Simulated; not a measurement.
## CdTe: single-point calculation

System: CdTe (P-1, 8 atoms in the cell).
Method: DFT LDA, scalar-relativistic, plane waves, PAW, PAW set soft_1, no spin polarisation.

The structure derives from a Materials Project entry. Figures and captions count atoms from 1; the log counts them from 0 in places.

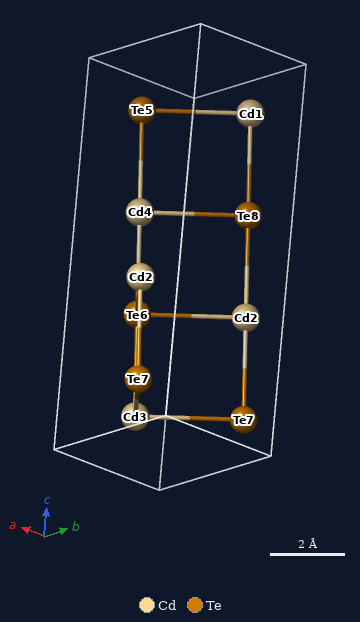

The input geometry (ball-and-stick view of the cell of the calculation, set on other vectors, seen at an oblique angle; atoms are numbered from 1 in the order of the input).

The input
```yaml
crystal:
  lattice:
    - [-2.9644682299, 2.9645678648, 0.0]
    - [-2.9644682299, -2.9645678648, 0.0]
    - [-1.2351950958, -0.7411419662, 11.877545017]
  atoms:
    - { symbol: Cd, position: [0.7392476271, 0.2086690395, 0.125] }
    - { symbol: Cd, position: [0.6975809605, 0.0420023729, 0.625] }
    - { symbol: Cd, position: [0.1774190395, 0.4579976271, 0.875] }
    - { symbol: Cd, position: [0.2190857062, 0.6246642938, 0.375] }
    - { symbol: Te, position: [0.239346531, 0.7085701356, 0.125] }
    - { symbol: Te, position: [0.1976798644, 0.541903469, 0.625] }
    - { symbol: Te, position: [0.6773201356, -0.041903469, 0.875] }
    - { symbol: Te, position: [0.7189868023, 0.1247631977, 0.375] }
basis:
  ecutwfc: 420
kpoints:
  mp_grid: { grid: [9, 9, 4] }
hamiltonian:
  xc: lda
  pseudopotentials: { kind: paw, paw: { folder: soft_1 } }
scf:
  occupations: { method: gaussian, width: 0.15 }
output:
  forces: true
  stress: true
  eigenvalues: true
  write_density: true
  write_potential: true
  elf: true
  volumetric_format: npy
```

Launched with:
```bash
dft run input.yaml --threads 4 --pin off --max-ram 8192MiB --backend cpu --events-out ev --progress --plain --runs-dir out
```

Log
```
Warning: [file] the record states the generating functional pbe (its physics header spells it `PBE`), which answers neither for hamiltonian.xc's functional nor for the lda family's — results may be inconsistent (PPs are generated against a specific XC)
Warning: [file] the record states the generating functional pbe (its physics header spells it `PBE`), which answers neither for hamiltonian.xc's functional nor for the lda family's — results may be inconsistent (PPs are generated against a specific XC)
Engine: dft, x86_64-unknown-linux-gnu
Pseudopotentials: kind: paw
Pseudopotential: Cd, paw, valence charge 20, recommended cutoff 420 eV (normal), [file]
Pseudopotential: Te, paw, valence charge 16, recommended cutoff 420 eV (normal), [file]
Functional definition: SPW92
  exchange = slater_x
  correlation = pw_c
Crystal: 8 atoms, lattice volume = 208.768 Å³
Basis set: ecut = 420 eV, 4031 PW (Γ)
Bands: 87, of which v1, the nominal top of the filled ones, is band 72 counted from 1 (71 counted from 0)
Symmetry: 2 space group operations
Space group: P-1 (ITA 2), of the structure as read, at distance tolerance 5.9e-5 Å
k-points: 163 of 324
Non-local potential: Cd, projectors of the file, l = 0: 3, l = 1: 2, l = 2: 2, l = 3: 1
Non-local potential: Te, projectors of the file, l = 0: 2, l = 1: 2, l = 2: 2, l = 3: 1
PAW form: soft (Blöchl's): semilocal exchange-correlation on the pseudo side does not see the compensation charge
PAW frozen core: Cd, regenerated for the run's functional, and the local potential with it (the file was generated under x = pbe(κ = 0.804, μ = 0.2195149727645171), c = pbe(β = 0.06672455060314922))
PAW frozen core: Te, regenerated for the run's functional, and the local potential with it (the file was generated under x = pbe(κ = 0.804, μ = 0.2195149727645171), c = pbe(β = 0.06672455060314922))
PAW one-centre angular grid: Cd, 590 points (default); XC on 64 Gauss nodes
PAW one-centre angular grid: Te, 590 points (default); XC on 64 Gauss nodes
Initial density: superposition of atomic densities (chi_scale 0.1, normalization cell, long waves kept (reshape's long-wave potential 0.00 eV rms))
Initial wavefunctions: pseudopotential atomic-orbital guess
Functional: x = slater, c = lda
SCF iter   1: F=—  HF=-59782.707494 eV  |F-HF|=—  |Δ(HF+E_count)|=         —  Δρ=1.90e-2  dr2=6.76e-1  ethr=3.10e-3  ⟨swp⟩=7.7  Hψ=56627  notcnv=0  defer=222
preconditioner: auto → Kerker (q_TF=auto, 2.565 Å⁻¹)  [metal: Δε(μ)=0.008 eV  Ē_g=11.523 eV  σ=0.150 eV  W_gap=0.03  n_scr=62 (ndim 8)  ℏωp=21.8 eV  f_vac=0.002  D(μ)=3.40/eV (n_scr^D=18)]
SCF iter   2: F=—  HF=-59782.537842 eV  |F-HF|=—  |Δ(HF+E_count)|=   1.70e-1  Δρ=9.35e-3  dr2=2.11e-1  ethr=4.69e-4  ⟨swp⟩=2.9  Hψ=26519  notcnv=0  defer=1425
SCF iter   3: F=—  HF=-59782.513083 eV  |F-HF|=—  |Δ(HF+E_count)|=   2.48e-2  Δρ=3.28e-3  dr2=3.99e-2  ethr=1.46e-4  ⟨swp⟩=3.0  Hψ=22098  notcnv=0  defer=1425
SCF iter   4: F=—  HF=-59782.508107 eV  |F-HF|=—  |Δ(HF+E_count)|=   4.98e-3  Δρ=6.78e-4  dr2=5.88e-3  ethr=2.77e-5  ⟨swp⟩=1.7  Hψ=13032  notcnv=0  defer=1425
SCF iter   5: F=—  HF=-59782.507626 eV  |F-HF|=—  |Δ(HF+E_count)|=   4.81e-4  Δρ=3.39e-4  dr2=1.50e-3  ethr=4.08e-6  ⟨swp⟩=2.5  Hψ=17890  notcnv=0  defer=1425
SCF iter   6: F=—  HF=-59782.507471 eV  |F-HF|=—  |Δ(HF+E_count)|=   1.55e-4  Δρ=1.28e-4  dr2=2.87e-4  ethr=1.05e-6  ⟨swp⟩=1.9  Hψ=13692  notcnv=0  defer=1425
SCF iter   7: F=—  HF=-59782.507450 eV  |F-HF|=—  |Δ(HF+E_count)|=   2.14e-5  Δρ=4.40e-5  dr2=8.38e-6  ethr=1.99e-7  ⟨swp⟩=2.0  Hψ=13846  notcnv=0  defer=1425
SCF iter   8: F=—  HF=-59782.507391 eV  |F-HF|=—  |Δ(HF+E_count)|=   5.87e-5  Δρ=1.52e-5  dr2=7.01e-7  ethr=5.82e-9  ⟨swp⟩=2.0  Hψ=22758  notcnv=0  defer=1473
SCF iter   9: F=—  HF=-59782.507391 eV  |F-HF|=—  |Δ(HF+E_count)|=   6.13e-8  Δρ=8.58e-6  dr2=1.60e-7  ethr=6.94e-11  ⟨swp⟩=17.2  Hψ=122108  notcnv=0
SCF iter  10: F=-59782.507391 eV  HF=-59782.507391 eV  |F-HF|=1.59e-8  |Δ(HF+E_count)|=   3.89e-8  Δρ=2.47e-6  dr2=2.50e-8  ethr=6.94e-11  ⟨swp⟩=8.4  Hψ=83564  notcnv=0
SCF 1 converged in 10 iterations: F = -59782.507391 eV  dr2 = 2.50e-8
  greatest PAW one-centre occupation: 1.001 electrons in one spin orbital (limit 2), on the Cd atom at site 3 (counted from 0), in its partial waves of l = 0
```

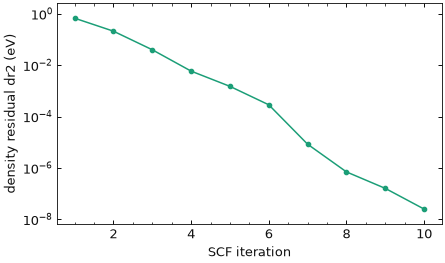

Convergence of the self-consistent field: density residual dr2 against the SCF iteration. The residual falls at every step.

```
SCF converged after 10 iterations
Free energy (F): -59782.507391 eV
Harris-Foulkes:  -59782.507391 eV  (|F-HF|=1.59e-8)
Internal energy: -59782.467912 eV  (E = F + TS)
E sigma→0 (E₀):  -59782.487652 eV
Entropy (-TS):   -0.039479 eV (-4.935 meV/atom)
Fermi energy:    11.248221 eV
--- Per-component energies (eV) ---
  E_band       = -2665.622623
  E_kinetic    = 2463.441585
  E_local      = -19073.160927  (includes V_loc(G=0)·N_el)
  E_nonlocal   = 794.535095
  E_hartree    = 9089.520493
  E_xc         = -1113.619130
  E_vxc        = -1198.622146  (∫ρ·V_xc dr)
  E_paw        = -33929.206588  (= ΣΔE_a)
  E_vpaw       = -3830.860830  (= ΣTr[D̂ρ^β])
  E_aug_tail   = 0.001489  (compensation charges beyond the density's cutoff)
  E_ewald      = -18019.760776
  E_core_change = 5.780846  (= ΣΔE_core)
  E_smearing   = -0.039479  (= −TS)
  E_closure    = 0.000000  (closes the sum)
  Σ components = -59782.507391   (vs F -59782.507391, Δ=0.00e0)
--- Forces (eV/Å), atoms counted from 1 ---
  atom   1  Cd    -0.01916661    -0.00078171     0.07225341
  atom   2  Cd    -0.00639144    -0.00240898     0.08312596
  atom   3  Cd     0.01916661     0.00078171    -0.07225341
  atom   4  Cd     0.00639144     0.00240898    -0.08312596
  atom   5  Te     0.26024306     0.26106328     0.22505151
  atom   6  Te    -0.02911326    -0.02772294    -0.10877591
  atom   7  Te    -0.26024306    -0.26106328    -0.22505151
  atom   8  Te     0.02911326     0.02772294     0.10877591
  max |Σ_I F_I| component: 1.39e-17 eV/Å
--- Stress (GPa, compression-positive) ---
       -0.050079      -0.139853       0.766063
       -0.139853      -0.508985       0.959835
        0.766063       0.959835      -0.085946
  P = ⅓ Tr σ = -0.2150 GPa (-2.150 kbar)
--- Band table (eV; the first three rows and the last of 163) ---
  k-point 0: bands = ["-91.0949", "-91.0948", "-90.9779", "-90.9779", "-52.2388", "-52.2372", "-52.2300", "-52.2298", "-52.2217", "-52.2217", "-52.1150", "-52.1149", "-52.1143", "-52.1142", "-52.1085", "-52.1084", "-25.2101", "-25.2085", "-25.2059", "-25.2021", "-25.1859", "-25.1837", "-25.1808", "-25.1800", "-25.1728", "-25.1709", "-25.0535", "-25.0529", "-25.0526", "-25.0525", "-25.0467", "-25.0466", "-25.0413", "-25.0400", "-25.0386", "-25.0378", "-1.0784", "-0.4853", "-0.4006", "0.0417", "2.6581", "2.6663", "2.6900", "2.7025", "2.7262", "2.7377", "2.7772", "2.7837", "2.7877", "2.8013", "2.8225", "2.8275", "2.8343", "2.8538", "2.8760", "2.8970", "2.9117", "2.9789", "2.9916", "3.6734", "6.5664", "8.1502", "8.3438", "8.7812", "9.0218", "9.1160", "9.6029", "9.6119", "9.9173", "9.9495", "10.3678", "10.5779", "11.2272", "11.2415", "12.5009", "12.8705", "15.4394", "15.4848", "16.2734", "16.4351", "17.5381", "17.8776", "18.2717", "18.4736", "18.5222", "18.8178", "18.8923"]
  k-point 1: bands = ["-91.0949", "-91.0948", "-90.9779", "-90.9779", "-52.2388", "-52.2372", "-52.2300", "-52.2298", "-52.2217", "-52.2217", "-52.1150", "-52.1149", "-52.1143", "-52.1142", "-52.1085", "-52.1084", "-25.2101", "-25.2085", "-25.2059", "-25.2021", "-25.1859", "-25.1837", "-25.1808", "-25.1800", "-25.1728", "-25.1709", "-25.0535", "-25.0529", "-25.0526", "-25.0525", "-25.0467", "-25.0466", "-25.0413", "-25.0400", "-25.0386", "-25.0378", "-1.0358", "-0.6737", "-0.2279", "0.0189", "2.6489", "2.6647", "2.6858", "2.7053", "2.7235", "2.7388", "2.7695", "2.7849", "2.7975", "2.8219", "2.8263", "2.8332", "2.8540", "2.8580", "2.8998", "2.9103", "2.9228", "2.9817", "2.9859", "3.5202", "6.7796", "7.7537", "8.7020", "8.8528", "8.9799", "9.2222", "9.3214", "9.7715", "9.9701", "9.9882", "10.3429", "10.4877", "10.7225", "11.4157", "12.2643", "13.4809", "15.4053", "15.8046", "15.8748", "16.8213", "17.2701", "17.9043", "18.1235", "18.4017", "18.4512", "18.5567", "18.9143"]
  k-point 2: bands = ["-91.0949", "-91.0948", "-90.9779", "-90.9779", "-52.2388", "-52.2372", "-52.2300", "-52.2298", "-52.2217", "-52.2217", "-52.1150", "-52.1149", "-52.1143", "-52.1142", "-52.1085", "-52.1084", "-25.2101", "-25.2085", "-25.2059", "-25.2021", "-25.1859", "-25.1837", "-25.1808", "-25.1800", "-25.1728", "-25.1709", "-25.0534", "-25.0529", "-25.0526", "-25.0525", "-25.0467", "-25.0466", "-25.0413", "-25.0400", "-25.0386", "-25.0378", "-0.9563", "-0.8189", "-0.1065", "-0.0328", "2.6435", "2.6649", "2.6849", "2.7061", "2.7285", "2.7419", "2.7544", "2.7878", "2.7956", "2.8220", "2.8320", "2.8320", "2.8538", "2.8544", "2.9011", "2.9288", "2.9764", "2.9843", "3.0995", "3.2816", "7.2062", "7.2951", "8.8331", "8.9285", "9.0734", "9.1992", "9.4975", "9.5291", "9.8206", "10.2240", "10.3121", "10.4106", "10.5514", "11.1260", "12.5029", "13.6663", "15.5283", "15.7733", "16.5495", "16.5998", "16.8004", "17.6340", "17.9227", "18.4122", "18.4756", "18.6436", "18.8503"]
  k-point 162: bands = ["-91.0949", "-91.0948", "-90.9779", "-90.9779", "-52.2386", "-52.2373", "-52.2301", "-52.2300", "-52.2218", "-52.2218", "-52.1151", "-52.1151", "-52.1144", "-52.1143", "-52.1085", "-52.1084", "-25.2101", "-25.2086", "-25.2051", "-25.2009", "-25.1852", "-25.1829", "-25.1803", "-25.1788", "-25.1735", "-25.1708", "-25.0535", "-25.0529", "-25.0522", "-25.0520", "-25.0455", "-25.0450", "-25.0412", "-25.0403", "-25.0380", "-25.0377", "-0.0917", "0.0824", "0.1961", "0.2964", "2.5215", "2.5835", "2.5996", "2.6117", "2.6505", "2.6721", "2.6755", "2.6919", "2.7075", "2.7594", "2.7906", "2.7976", "2.8331", "2.8471", "2.8984", "2.9151", "2.9521", "2.9646", "2.9737", "3.0543", "5.7223", "5.7549", "6.2960", "6.7619", "8.6161", "9.1762", "9.8536", "10.1817", "10.3645", "10.5863", "10.6937", "11.1246", "13.2506", "13.7062", "13.8857", "14.0957", "14.4740", "14.7030", "15.1280", "15.3492", "15.8514", "16.0533", "17.0216", "17.3168", "17.3953", "17.7485", "18.1949"]
```

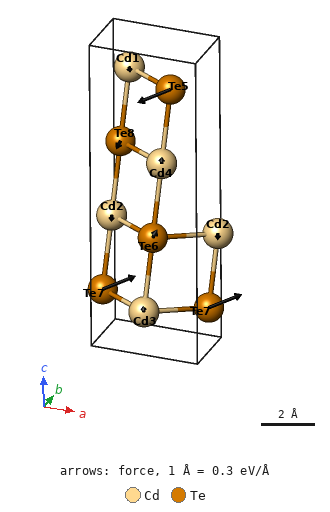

Forces on the atoms as black arrows (ball-and-stick view of the cell of the calculation, set on other vectors, seen slightly off an axis; atoms are numbered from 1 in the order of the input). The largest act on Te5, Te7 (0.43 eV/Å). The geometry is not a stationary point of this energy.

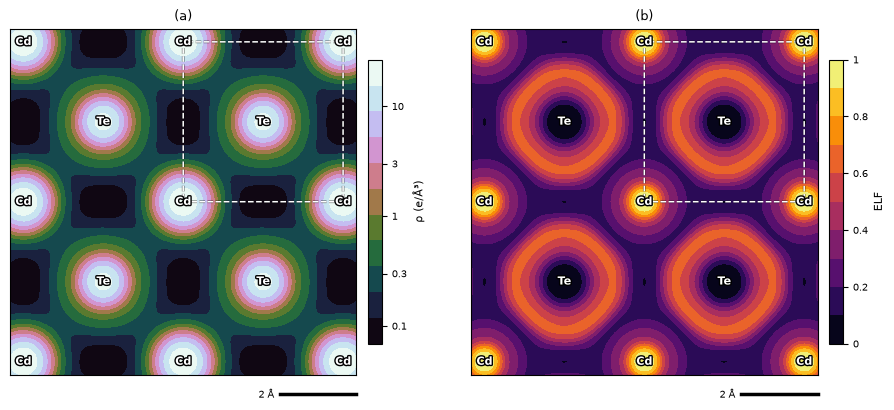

(a) valence pseudo-density; (b) ELF on the (001) plane of the conventional cell. Atoms in the plane: Cd and Te. Cd–Te (2.96 Å): ρ is about 0.26 e/Å³ halfway; the ELF peaks at about 0.65 in the valence shell of Te, 1.2 Å from its nucleus, and drops to about 0.20 between the two atoms. Away from the nuclei the density in this plane falls to 0.07 e/Å³ at its lowest. The strong features right at Cd lie inside the PAW spheres (semicore, d or f shells) and say nothing about bonding. In a PAW calculation such maps are meaningful between the atoms, not at the nuclei.

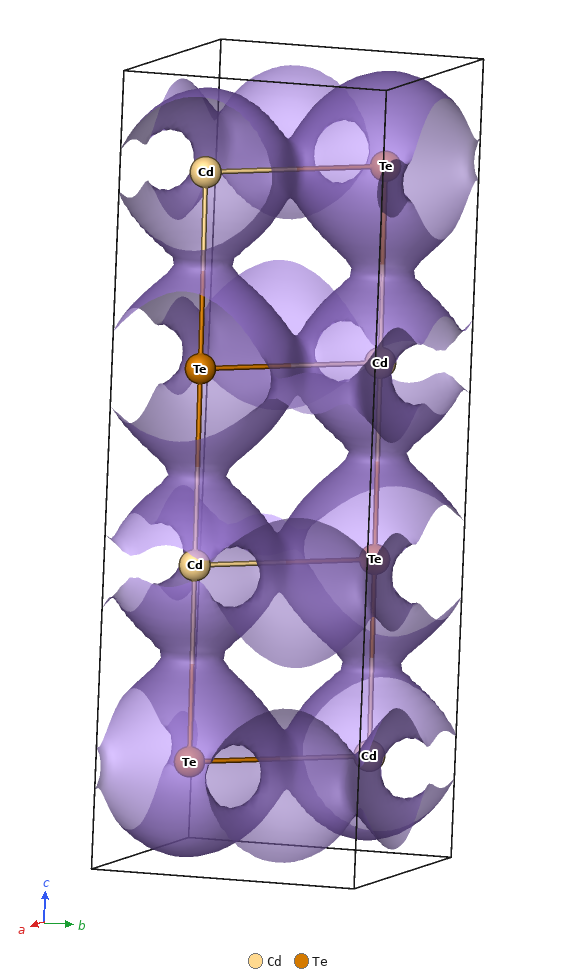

Isosurface of the valence electron density at 0.2 e/Å³ (purple), seen slightly off an axis. Sticks mark near contacts. The outline is the cell set on symmetry axes. At this value the density is joined into sheets; it holds about 90 % of the electrons treated as valence (semicore included). It is pinched off along the Cd–Te (3.30 Å) contacts. On the grid the lowest density along these lines, outside the cores, is 0.26 e/Å³ (Cd–Te, 2.96 Å) and 0.14 e/Å³ (Cd–Te, 3.30 Å).

Results in brief

```tsv
quantity	value
outcome	converged
space group (tolerance 0.01 Å)	P-1 (2)
electrons treated	144
free energy	−59782.5074 eV
Fermi energy	11.248 eV
gap on the k-point mesh	none (metallic)
pressure	−0.22 GPa
largest force (length of the vector)	0.432 eV/Å
hardware	4 threads of AMD EPYC (Zen 5), 24 GiB of memory available, shared host
wall time	19 s (CPU time 73 s)
peak memory	2 GiB
```

Notes

Warnings of the run: the PAW datasets were made with another functional.
